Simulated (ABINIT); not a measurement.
# Bands of BaO along high-symmetry lines

BaO (space group Fm3̄m, No. 225); a = 5.500 Å. The bands below were calculated in ABINIT with the LDA functional (a plane-wave cutoff of 980 eV). Dots are the computed points. Zero is the top of the valence band.

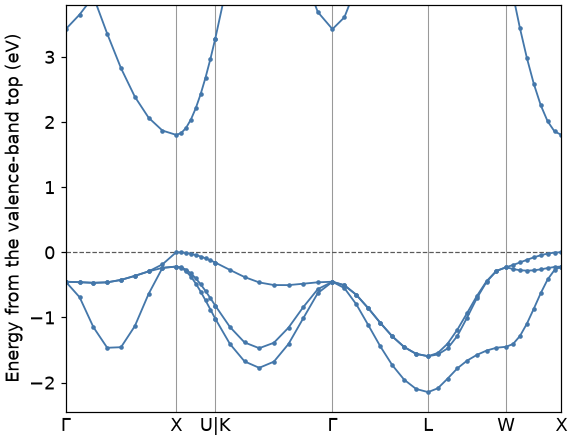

Both band edges lie at X on this path. The gap is 1.80 eV and direct on this path, to within 0.01 eV. The uppermost set of filled bands, three in number, spans 2.1 eV on these lines. Gaps from LDA tend to fall short of measured ones, often by a third or more. Spin–orbit coupling isn't included.

```
point  highest filled (eV)  lowest empty (eV)  difference (eV)
    Γ                −0.45               3.42             3.88
    X                 0.00               1.80             1.80
    U                −0.16               3.28             3.44
    K                −0.16               3.28             3.44
    L                −1.60               4.87             6.47
    W                −0.23               4.49             4.72
```

Some of these levels lie outside the frame of the plot.

Measured cost of this study's runs, whether or not they are used above (ABINIT, LDA, BaO, 2 atoms, cutoff 36 Ha), all on 4 MPI ranks of Arm Neoverse V1, shared host:

| run | k-mesh | wall time |
| --- | --- | --- |
| SCF | 6×6×6 | 7.9 s |
| bands | – | 9 s |

Each time is that of one step. Some steps read the files of earlier runs, which need not all be listed here.
